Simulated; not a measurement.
**BHO (singlet): PBE, r2SCAN, PBE0, B3LYP, r2SCANh, wB97M-V, B2PLYP, RPA-PBE over displaced geometries, cc-pVTZ**

How well do these functionals follow the top wave-function level for BHO (singlet) over displaced geometries?

Program: an electronic-structure code, Gaussian basis. Level of theory: cc-pVTZ, all electrons in the functionals, frozen cores in the correlation of double hybrids and RPA. These are calculated values, not measurements.

The runs, in order: PBE, r2SCAN, PBE0, B3LYP, r2SCANh, wB97M-V, B2PLYP, RPA-PBE, at charge 0, singlet; displaced geometry v1; displaced geometry v2 (not every functional at every point).

7 further runs of the same task are left out: 1 for a known fault of the program, 1 for a mislabelled method, 5 set aside as unsound or not needed.

### Step 1. The system

The geometry is a PBE0/def2-TZVP stationary point (not a proven minimum).

3 atoms, charge 0, spin multiplicity 1.

Atoms are counted from 1 here; the program's logs count them from 0.

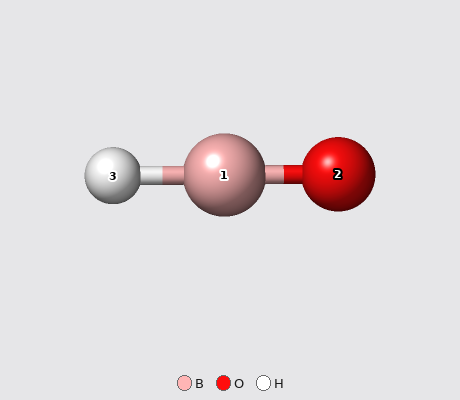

The structure; boron pink, oxygen red, hydrogen white; atoms are numbered from 1 in the order of the file.

No dispersion term is added; wB97M-V holds VV10 nonlocal correlation. B3LYP takes the VWN-RPA correlation.

The geometry shown and the zero of energy belong to the point charge 0, singlet. The yardstick, RCCSDT(Q), and other wave-function levels (R restricted, U unrestricted, valence and pair active spaces) come from earlier runs.

### Step 2. PBE, charge 0, singlet

Input file in.yaml:

```yaml
crystal:
  periodic: [false, false, false]
  atoms:
    - {symbol: B, position_ang: [0.000000, 0.000000, 0.008418]}
    - {symbol: O, position_ang: [0.000000, 0.000000, -1.189543]}
    - {symbol: H, position_ang: [0.000000, 0.000000, 1.181125]}
basis:
  gaussian: {orbitals: cc-pVTZ}
hamiltonian: {xc: {name: PBE}}
output: {orbitals: {seedname: orbitals}}
```

Started as:

```
$ dft run in.yaml --threads 1 --pin off --events-out ev --progress --plain --max-ram 2393MiB
```

What it wrote:

```text
Functional definition: PBE
  name "PBE"
  cite "Perdew, Burke & Ernzerhof, Phys. Rev. Lett. 77, 3865 (1996) doi:10.1103/PhysRevLett.77.3865"
  parent pbe
  parameter kappa = 0.804
  parameter beta = 0.06672455060314922
  exchange = pbe_x(kappa = kappa, mu = beta*pi^2/3)
  correlation = pbe_c(beta = beta)
439 factors; their error is unknown
mean field evaluation 1: about -2732.3856 eV, gradient 5.9e1 eV
mean field evaluation 2: about -2676.8241 eV, gradient 1.6e2 eV
mean field evaluation 4: about -2738.0553 eV, gradient 6.7e0 eV
mean field evaluation 8: about -2738.1389 eV, gradient 2.1e-1 eV
mean field -2738.13892241 eV, -100.6247494213 hartree, gradient 7.1e-5 eV, S^2 0.000000; 0 other end points of the search recorded, 0 dependent functions left out
reference -2738.13895137 eV, -100.6247504855 hartree; 7, 7 occupied and 67, 67 virtual orbitals, 439 factors
Total energy: -2738.13895137 eV, -100.6247504855 hartree
```

It took 0.51 s on 1 thread of Arm Neoverse V1, shared host.

### Step 3. PBE, displaced geometry v1

Input file in.yaml:

```yaml
crystal:
  periodic: [false, false, false]
  atoms:
    - {symbol: B, position_ang: [-0.015433, -0.009008, 0.030058]}
    - {symbol: O, position_ang: [-0.016266, -0.025151, -1.179056]}
    - {symbol: H, position_ang: [0.031698, 0.034159, 1.148998]}
basis:
  gaussian: {orbitals: cc-pVTZ}
hamiltonian: {xc: {name: PBE}}
output: {orbitals: {seedname: orbitals}}
```

Launched as before.

What it wrote:

```text
Functional definition: PBE
  name "PBE"
  cite "Perdew, Burke & Ernzerhof, Phys. Rev. Lett. 77, 3865 (1996) doi:10.1103/PhysRevLett.77.3865"
  parent pbe
  parameter kappa = 0.804
  parameter beta = 0.06672455060314922
  exchange = pbe_x(kappa = kappa, mu = beta*pi^2/3)
  correlation = pbe_c(beta = beta)
439 factors; their error is unknown
mean field evaluation 1: about -2732.4752 eV, gradient 5.8e1 eV
mean field evaluation 2: about -2677.7767 eV, gradient 1.6e2 eV
mean field evaluation 4: about -2738.0301 eV, gradient 6.1e0 eV
mean field evaluation 8: about -2738.0989 eV, gradient 2.0e-1 eV
mean field evaluation 16: about -2738.0989 eV, gradient 1.7e-5 eV
mean field -2738.09890906 eV, -100.6232789579 hartree, gradient 1.7e-5 eV, S^2 0.000000; 0 other end points of the search recorded, 0 dependent functions left out
reference -2738.09893796 eV, -100.6232800199 hartree; 7, 7 occupied and 67, 67 virtual orbitals, 439 factors
Total energy: -2738.09893796 eV, -100.6232800199 hartree
```

Wall time 0.48 s (1 thread of Arm Neoverse V1, shared host).

From charge 0, singlet: +40.0 meV.

### Step 4. PBE, displaced geometry v2

Input file in.yaml:

```yaml
crystal:
  periodic: [false, false, false]
  atoms:
    - {symbol: B, position_ang: [0.084376, 0.005225, 0.003416]}
    - {symbol: O, position_ang: [-0.080498, 0.013599, -1.182952]}
    - {symbol: H, position_ang: [-0.003878, -0.018825, 1.179536]}
basis:
  gaussian: {orbitals: cc-pVTZ}
hamiltonian: {xc: {name: PBE}}
output: {orbitals: {seedname: orbitals}}
```

Same command.

What it wrote:

```text
Functional definition: PBE
  name "PBE"
  cite "Perdew, Burke & Ernzerhof, Phys. Rev. Lett. 77, 3865 (1996) doi:10.1103/PhysRevLett.77.3865"
  parent pbe
  parameter kappa = 0.804
  parameter beta = 0.06672455060314922
  exchange = pbe_x(kappa = kappa, mu = beta*pi^2/3)
  correlation = pbe_c(beta = beta)
439 factors; their error is unknown
mean field evaluation 1: about -2732.2802 eV, gradient 5.9e1 eV
mean field evaluation 2: about -2675.7614 eV, gradient 1.6e2 eV
mean field evaluation 4: about -2738.0064 eV, gradient 6.7e0 eV
mean field evaluation 8: about -2738.0929 eV, gradient 2.1e-1 eV
mean field evaluation 16: about -2738.0930 eV, gradient 1.7e-5 eV
mean field -2738.09295841 eV, -100.6230602755 hartree, gradient 1.7e-5 eV, S^2 0.000000; 0 other end points of the search recorded, 0 dependent functions left out
reference -2738.09298746 eV, -100.6230613432 hartree; 7, 7 occupied and 67, 67 virtual orbitals, 439 factors
Total energy: -2738.09298746 eV, -100.6230613432 hartree
```

Run time: 0.48 s. Hardware: 1 thread of Arm Neoverse V1, shared host.

From charge 0, singlet: +46.0 meV.

### Step 5. r2SCAN, charge 0, singlet

Input file in.yaml:

```yaml
crystal:
  periodic: [false, false, false]
  atoms:
    - {symbol: B, position_ang: [0.000000, 0.000000, 0.008418]}
    - {symbol: O, position_ang: [0.000000, 0.000000, -1.189543]}
    - {symbol: H, position_ang: [0.000000, 0.000000, 1.181125]}
basis:
  gaussian: {orbitals: cc-pVTZ}
hamiltonian: {xc: {name: r2SCAN}}
```

Launched as before.

What it wrote:

```text
Functional definition: r2SCAN
  name "r2SCAN"
  cite "Furness, Kaplan, Ning, Perdew & Sun, J. Phys. Chem. Lett. 11, 8208 (2020) doi:10.1021/acs.jpclett.0c02405"
  cite "Furness, Kaplan, Ning, Perdew & Sun, J. Phys. Chem. Lett. 11, 9248 (2020) doi:10.1021/acs.jpclett.0c03077"
  parent r2scan
  parameter k0 = 0.174
  parameter k1 = 0.065
  parameter a1 = 4.9479
  exchange = r2scan_x(k0 = k0, k1 = k1, a1 = a1)
  correlation = r2scan_c
439 factors; their error is unknown
mean field evaluation 1: about -2734.8271 eV, gradient 5.6e1 eV
mean field evaluation 2: about -2693.8279 eV, gradient 1.4e2 eV
mean field evaluation 4: about -2739.8912 eV, gradient 4.4e0 eV
mean field evaluation 8: about -2739.9191 eV, gradient 2.1e-1 eV
mean field -2739.91910646 eV, -100.6901699787 hartree, gradient 8.2e-5 eV, S^2 0.000000; 0 other end points of the search recorded, 0 dependent functions left out
reference -2739.91911535 eV, -100.6901703051 hartree; 7, 7 occupied and 67, 67 virtual orbitals, 439 factors
Total energy: -2739.91911535 eV, -100.6901703051 hartree
```

Wall time 1.1 s (1 thread of Arm Neoverse V1, shared host).

### Step 6. r2SCAN, displaced geometry v1

Input file in.yaml:

```yaml
crystal:
  periodic: [false, false, false]
  atoms:
    - {symbol: B, position_ang: [-0.015433, -0.009008, 0.030058]}
    - {symbol: O, position_ang: [-0.016266, -0.025151, -1.179056]}
    - {symbol: H, position_ang: [0.031698, 0.034159, 1.148998]}
basis:
  gaussian: {orbitals: cc-pVTZ}
hamiltonian: {xc: {name: r2SCAN}}
```

Launched as before.

What it wrote:

```text
Functional definition: r2SCAN
  name "r2SCAN"
  cite "Furness, Kaplan, Ning, Perdew & Sun, J. Phys. Chem. Lett. 11, 8208 (2020) doi:10.1021/acs.jpclett.0c02405"
  cite "Furness, Kaplan, Ning, Perdew & Sun, J. Phys. Chem. Lett. 11, 9248 (2020) doi:10.1021/acs.jpclett.0c03077"
  parent r2scan
  parameter k0 = 0.174
  parameter k1 = 0.065
  parameter a1 = 4.9479
  exchange = r2scan_x(k0 = k0, k1 = k1, a1 = a1)
  correlation = r2scan_c
439 factors; their error is unknown
mean field evaluation 1: about -2734.9061 eV, gradient 5.5e1 eV
mean field evaluation 2: about -2694.1107 eV, gradient 1.4e2 eV
mean field evaluation 4: about -2739.8573 eV, gradient 4.2e0 eV
mean field evaluation 8: about -2739.8811 eV, gradient 2.0e-1 eV
mean field evaluation 16: about -2739.8812 eV, gradient 2.5e-5 eV
mean field -2739.88117106 eV, -100.6887758783 hartree, gradient 2.5e-5 eV, S^2 0.000000; 0 other end points of the search recorded, 0 dependent functions left out
reference -2739.88117995 eV, -100.6887762051 hartree; 7, 7 occupied and 67, 67 virtual orbitals, 439 factors
Total energy: -2739.88117995 eV, -100.6887762051 hartree
```

Run time: 1.1 s. Hardware: 1 thread of Arm Neoverse V1, shared host.

From charge 0, singlet: +37.9 meV.

### Step 7. r2SCAN, displaced geometry v2

Input file in.yaml:

```yaml
crystal:
  periodic: [false, false, false]
  atoms:
    - {symbol: B, position_ang: [0.084376, 0.005225, 0.003416]}
    - {symbol: O, position_ang: [-0.080498, 0.013599, -1.182952]}
    - {symbol: H, position_ang: [-0.003878, -0.018825, 1.179536]}
basis:
  gaussian: {orbitals: cc-pVTZ}
hamiltonian: {xc: {name: r2SCAN}}
output: {forces: true}
```

Launched as before.

What it wrote, shortened:

```text
Functional definition: r2SCAN
  name "r2SCAN"
  cite "Furness, Kaplan, Ning, Perdew & Sun, J. Phys. Chem. Lett. 11, 8208 (2020) doi:10.1021/acs.jpclett.0c02405"
  cite "Furness, Kaplan, Ning, Perdew & Sun, J. Phys. Chem. Lett. 11, 9248 (2020) doi:10.1021/acs.jpclett.0c03077"
  parent r2scan
[...]
439 factors; their error is unknown
[...]
mean field -2739.86923130 eV, -100.6883371004 hartree, gradient 5.1e-6 eV, S^2 0.000000; 0 other end points of the search recorded, 0 dependent functions left out
[...]
reference -2739.86924012 eV, -100.6883374243 hartree; 7, 7 occupied and 67, 67 virtual orbitals, 439 factors
Total energy: -2739.86924012 eV, -100.6883374243 hartree
Atom 0 at     0.084376     0.005225     0.003416 Å, force    -0.703801    -0.056787     0.809510 eV/Å
Atom 1 at    -0.080498     0.013599    -1.182952 Å, force     0.301022     0.028118    -0.589293 eV/Å
Atom 2 at    -0.003878    -0.018825     1.179536 Å, force     0.402779     0.028670    -0.220218 eV/Å
Dipole moment:     0.076324    -0.003722     0.539393 e Å
```

Wall time 1.4 s (1 thread of Arm Neoverse V1, shared host).

From charge 0, singlet: +49.9 meV.

### Step 8. PBE0, charge 0, singlet

Input file in.yaml:

```yaml
crystal:
  periodic: [false, false, false]
  atoms:
    - {symbol: B, position_ang: [0.000000, 0.000000, 0.008418]}
    - {symbol: O, position_ang: [0.000000, 0.000000, -1.189543]}
    - {symbol: H, position_ang: [0.000000, 0.000000, 1.181125]}
basis:
  gaussian: {orbitals: cc-pVTZ}
hamiltonian: {xc: {name: PBE0}}
output: {orbitals: {seedname: orbitals}}
```

Launched as before.

What it wrote:

```text
Functional definition: PBE0
  name "PBE0"
  cite "Adamo & Barone, J. Chem. Phys. 110, 6158 (1999) doi:10.1063/1.478522"
  cite "Perdew, Burke & Ernzerhof, Phys. Rev. Lett. 77, 3865 (1996) doi:10.1103/PhysRevLett.77.3865"
  parent pbe
  parameter a = 0.25
  parameter kappa = 0.804
  parameter beta = 0.06672455060314922
  exchange = (1 - a)*pbe_x(kappa = kappa, mu = beta*pi^2/3) + a*exact_x
  correlation = pbe_c(beta = beta)
439 factors; their error is unknown
mean field evaluation 1: about -2733.4054 eV, gradient 5.3e1 eV
mean field evaluation 2: about -2709.0616 eV, gradient 1.2e2 eV
mean field evaluation 4: about -2738.1349 eV, gradient 2.4e0 eV
mean field evaluation 8: about -2738.1429 eV, gradient 1.4e-2 eV
mean field -2738.14286223 eV, -100.6248942071 hartree, gradient 3.2e-5 eV, S^2 0.000000; 0 other end points of the search recorded, 0 dependent functions left out
reference -2738.14288408 eV, -100.6248950099 hartree; 7, 7 occupied and 67, 67 virtual orbitals, 439 factors
Total energy: -2738.14288408 eV, -100.6248950099 hartree
```

Wall time 0.54 s (1 thread of Arm Neoverse V1, shared host).

### Step 9. PBE0, displaced geometry v1

Input file in.yaml:

```yaml
crystal:
  periodic: [false, false, false]
  atoms:
    - {symbol: B, position_ang: [-0.015433, -0.009008, 0.030058]}
    - {symbol: O, position_ang: [-0.016266, -0.025151, -1.179056]}
    - {symbol: H, position_ang: [0.031698, 0.034159, 1.148998]}
basis:
  gaussian: {orbitals: cc-pVTZ}
hamiltonian: {xc: {name: PBE0}}
output: {orbitals: {seedname: orbitals}}
```

Launched as before.

What it wrote:

```text
Functional definition: PBE0
  name "PBE0"
  cite "Adamo & Barone, J. Chem. Phys. 110, 6158 (1999) doi:10.1063/1.478522"
  cite "Perdew, Burke & Ernzerhof, Phys. Rev. Lett. 77, 3865 (1996) doi:10.1103/PhysRevLett.77.3865"
  parent pbe
  parameter a = 0.25
  parameter kappa = 0.804
  parameter beta = 0.06672455060314922
  exchange = (1 - a)*pbe_x(kappa = kappa, mu = beta*pi^2/3) + a*exact_x
  correlation = pbe_c(beta = beta)
439 factors; their error is unknown
mean field evaluation 1: about -2733.4694 eV, gradient 5.2e1 eV
mean field evaluation 2: about -2708.8715 eV, gradient 1.2e2 eV
mean field evaluation 4: about -2738.0900 eV, gradient 2.3e0 eV
mean field evaluation 8: about -2738.0970 eV, gradient 1.2e-2 eV
mean field -2738.09703331 eV, -100.6232100253 hartree, gradient 5.4e-5 eV, S^2 0.000000; 0 other end points of the search recorded, 0 dependent functions left out
reference -2738.09705506 eV, -100.6232108247 hartree; 7, 7 occupied and 67, 67 virtual orbitals, 439 factors
Total energy: -2738.09705506 eV, -100.6232108247 hartree
```

It took 0.54 s on 1 thread of Arm Neoverse V1, shared host.

From charge 0, singlet: +45.8 meV.

### Step 10. PBE0, displaced geometry v2

Input file in.yaml:

```yaml
crystal:
  periodic: [false, false, false]
  atoms:
    - {symbol: B, position_ang: [0.084376, 0.005225, 0.003416]}
    - {symbol: O, position_ang: [-0.080498, 0.013599, -1.182952]}
    - {symbol: H, position_ang: [-0.003878, -0.018825, 1.179536]}
basis:
  gaussian: {orbitals: cc-pVTZ}
hamiltonian: {xc: {name: PBE0}}
output: {forces: true, orbitals: {seedname: orbitals}}
```

The command is unchanged.

What it wrote, shortened:

```text
Functional definition: PBE0
  name "PBE0"
  cite "Adamo & Barone, J. Chem. Phys. 110, 6158 (1999) doi:10.1063/1.478522"
  cite "Perdew, Burke & Ernzerhof, Phys. Rev. Lett. 77, 3865 (1996) doi:10.1103/PhysRevLett.77.3865"
  parent pbe
[...]
439 factors; their error is unknown
[...]
mean field -2738.09271280 eV, -100.6230512496 hartree, gradient 8.9e-6 eV, S^2 0.000000; 0 other end points of the search recorded, 0 dependent functions left out
[...]
reference -2738.09273469 eV, -100.6230520541 hartree; 7, 7 occupied and 67, 67 virtual orbitals, 439 factors
Total energy: -2738.09273469 eV, -100.6230520541 hartree
Atom 0 at     0.084376     0.005225     0.003416 Å, force    -0.766756    -0.053529     0.352673 eV/Å
Atom 1 at    -0.080498     0.013599    -1.182952 Å, force     0.362398     0.025658    -0.189401 eV/Å
Atom 2 at    -0.003878    -0.018825     1.179536 Å, force     0.404358     0.027872    -0.163273 eV/Å
Dipole moment:     0.080049    -0.003712     0.553521 e Å
```

Wall time 0.69 s (1 thread of Arm Neoverse V1, shared host).

From charge 0, singlet: +50.1 meV.

### Step 11. B3LYP, charge 0, singlet

Input file in.yaml:

```yaml
crystal:
  periodic: [false, false, false]
  atoms:
    - {symbol: B, position_ang: [0.000000, 0.000000, 0.008418]}
    - {symbol: O, position_ang: [0.000000, 0.000000, -1.189543]}
    - {symbol: H, position_ang: [0.000000, 0.000000, 1.181125]}
basis:
  gaussian: {orbitals: cc-pVTZ}
hamiltonian: {xc: {name: B3LYP}}
```

Same command.

What it wrote, shortened:

```text
Functional definition: B3LYP
  name "B3LYP"
  cite "Stephens, Devlin, Chabalowski & Frisch, J. Phys. Chem. 98, 11623 (1994) doi:10.1021/j100096a001"
  cite "Becke, Phys. Rev. A 38, 3098 (1988) doi:10.1103/PhysRevA.38.3098"
  cite "Lee, Yang & Parr, Phys. Rev. B 37, 785 (1988) doi:10.1103/PhysRevB.37.785"
  cite "Vosko, Wilk & Nusair, Can. J. Phys. 58, 1200 (1980) doi:10.1139/p80-159"
[...]
439 factors; their error is unknown
[...]
mean field -2741.66769994 eV, -100.7544296037 hartree, gradient 2.1e-5 eV, S^2 0.000000; 0 other end points of the search recorded, 0 dependent functions left out
reference -2741.66787499 eV, -100.7544360367 hartree; 7, 7 occupied and 67, 67 virtual orbitals, 439 factors
Total energy: -2741.66787499 eV, -100.7544360367 hartree
```

Wall time 0.57 s (1 thread of Arm Neoverse V1, shared host).

### Step 12. B3LYP, displaced geometry v1

Input file in.yaml:

```yaml
crystal:
  periodic: [false, false, false]
  atoms:
    - {symbol: B, position_ang: [-0.015433, -0.009008, 0.030058]}
    - {symbol: O, position_ang: [-0.016266, -0.025151, -1.179056]}
    - {symbol: H, position_ang: [0.031698, 0.034159, 1.148998]}
basis:
  gaussian: {orbitals: cc-pVTZ}
hamiltonian: {xc: {name: B3LYP}}
```

Launched as before.

What it wrote:

```text
Functional definition: B3LYP
  name "B3LYP"
  cite "Stephens, Devlin, Chabalowski & Frisch, J. Phys. Chem. 98, 11623 (1994) doi:10.1021/j100096a001"
  cite "Becke, Phys. Rev. A 38, 3098 (1988) doi:10.1103/PhysRevA.38.3098"
  cite "Lee, Yang & Parr, Phys. Rev. B 37, 785 (1988) doi:10.1103/PhysRevB.37.785"
  cite "Vosko, Wilk & Nusair, Can. J. Phys. 58, 1200 (1980) doi:10.1139/p80-159"
  parameter a0 = 0.2
  parameter ax = 0.72
  parameter ac = 0.81
  exchange = (1 - a0 - ax)*slater_x + ax*b88_x + a0*exact_x
  correlation = (1 - ac)*vwn_rpa_c + ac*lyp_c
439 factors; their error is unknown
mean field evaluation 1: about -2736.3463 eV, gradient 5.6e1 eV
mean field evaluation 2: about -2703.0305 eV, gradient 1.4e2 eV
mean field evaluation 4: about -2741.6157 eV, gradient 3.1e0 eV
mean field evaluation 8: about -2741.6358 eV, gradient 1.5e-2 eV
mean field -2741.63073936 eV, -100.7530713275 hartree, gradient 6.0e-5 eV, S^2 0.000000; 0 other end points of the search recorded, 0 dependent functions left out
reference -2741.63091366 eV, -100.7530777329 hartree; 7, 7 occupied and 67, 67 virtual orbitals, 439 factors
Total energy: -2741.63091366 eV, -100.7530777329 hartree
```

It took 0.54 s on 1 thread of Arm Neoverse V1, shared host.

From charge 0, singlet: +37.0 meV.

### Step 13. B3LYP, displaced geometry v2

Input file in.yaml:

```yaml
crystal:
  periodic: [false, false, false]
  atoms:
    - {symbol: B, position_ang: [0.084376, 0.005225, 0.003416]}
    - {symbol: O, position_ang: [-0.080498, 0.013599, -1.182952]}
    - {symbol: H, position_ang: [-0.003878, -0.018825, 1.179536]}
basis:
  gaussian: {orbitals: cc-pVTZ}
hamiltonian: {xc: {name: B3LYP}}
```

The command is unchanged.

What it wrote:

```text
Functional definition: B3LYP
  name "B3LYP"
  cite "Stephens, Devlin, Chabalowski & Frisch, J. Phys. Chem. 98, 11623 (1994) doi:10.1021/j100096a001"
  cite "Becke, Phys. Rev. A 38, 3098 (1988) doi:10.1103/PhysRevA.38.3098"
  cite "Lee, Yang & Parr, Phys. Rev. B 37, 785 (1988) doi:10.1103/PhysRevB.37.785"
  cite "Vosko, Wilk & Nusair, Can. J. Phys. 58, 1200 (1980) doi:10.1139/p80-159"
  parameter a0 = 0.2
  parameter ax = 0.72
  parameter ac = 0.81
  exchange = (1 - a0 - ax)*slater_x + ax*b88_x + a0*exact_x
  correlation = (1 - ac)*vwn_rpa_c + ac*lyp_c
439 factors; their error is unknown
mean field evaluation 1: about -2736.1745 eV, gradient 5.7e1 eV
mean field evaluation 2: about -2702.4020 eV, gradient 1.4e2 eV
mean field evaluation 4: about -2741.5988 eV, gradient 3.3e0 eV
mean field evaluation 8: about -2741.6220 eV, gradient 1.6e-2 eV
mean field -2741.61676435 eV, -100.7525577551 hartree, gradient 6.4e-5 eV, S^2 0.000000; 0 other end points of the search recorded, 0 dependent functions left out
reference -2741.61694008 eV, -100.7525642133 hartree; 7, 7 occupied and 67, 67 virtual orbitals, 439 factors
Total energy: -2741.61694008 eV, -100.7525642133 hartree
```

It took 0.54 s on 1 thread of Arm Neoverse V1, shared host.

From charge 0, singlet: +50.9 meV.

### Step 14. r2SCANh, charge 0, singlet

Input file in.yaml:

```yaml
crystal:
  periodic: [false, false, false]
  atoms:
    - {symbol: B, position_ang: [0.000000, 0.000000, 0.008418]}
    - {symbol: O, position_ang: [0.000000, 0.000000, -1.189543]}
    - {symbol: H, position_ang: [0.000000, 0.000000, 1.181125]}
basis:
  gaussian: {orbitals: cc-pVTZ}
hamiltonian: {xc: {name: r2SCANh}}
```

Launched as before.

What it wrote, shortened:

```text
Functional definition: r2SCANh
  name "r2SCANh"
  cite "Bursch, Neugebauer, Ehlert & Grimme, J. Chem. Phys. 156, 134105 (2022) doi:10.1063/5.0086040"
  cite "Furness, Kaplan, Ning, Perdew & Sun, J. Phys. Chem. Lett. 11, 8208 (2020) doi:10.1021/acs.jpclett.0c02405"
  cite "Furness, Kaplan, Ning, Perdew & Sun, J. Phys. Chem. Lett. 11, 9248 (2020) doi:10.1021/acs.jpclett.0c03077"
  parent r2scan
[...]
439 factors; their error is unknown
[...]
mean field -2739.73815487 eV, -100.6835201302 hartree, gradient 3.0e-5 eV, S^2 0.000000; 0 other end points of the search recorded, 0 dependent functions left out
reference -2739.73816303 eV, -100.6835204300 hartree; 7, 7 occupied and 67, 67 virtual orbitals, 439 factors
Total energy: -2739.73816303 eV, -100.6835204300 hartree
```

Wall time 1.2 s (1 thread of Arm Neoverse V1, shared host).

### Step 15. r2SCANh, displaced geometry v1

Input file in.yaml:

```yaml
crystal:
  periodic: [false, false, false]
  atoms:
    - {symbol: B, position_ang: [-0.015433, -0.009008, 0.030058]}
    - {symbol: O, position_ang: [-0.016266, -0.025151, -1.179056]}
    - {symbol: H, position_ang: [0.031698, 0.034159, 1.148998]}
basis:
  gaussian: {orbitals: cc-pVTZ}
hamiltonian: {xc: {name: r2SCANh}}
```

The command is unchanged.

What it wrote, shortened:

```text
Functional definition: r2SCANh
  name "r2SCANh"
  cite "Bursch, Neugebauer, Ehlert & Grimme, J. Chem. Phys. 156, 134105 (2022) doi:10.1063/5.0086040"
  cite "Furness, Kaplan, Ning, Perdew & Sun, J. Phys. Chem. Lett. 11, 8208 (2020) doi:10.1021/acs.jpclett.0c02405"
  cite "Furness, Kaplan, Ning, Perdew & Sun, J. Phys. Chem. Lett. 11, 9248 (2020) doi:10.1021/acs.jpclett.0c03077"
  parent r2scan
[...]
439 factors; their error is unknown
[...]
mean field -2739.69810568 eV, -100.6820483498 hartree, gradient 3.5e-5 eV, S^2 0.000000; 0 other end points of the search recorded, 0 dependent functions left out
reference -2739.69811385 eV, -100.6820486501 hartree; 7, 7 occupied and 67, 67 virtual orbitals, 439 factors
Total energy: -2739.69811385 eV, -100.6820486501 hartree
```

Wall time 1.2 s (1 thread of Arm Neoverse V1, shared host).

From charge 0, singlet: +40.0 meV.

(Part 1 of 2 ends here.)
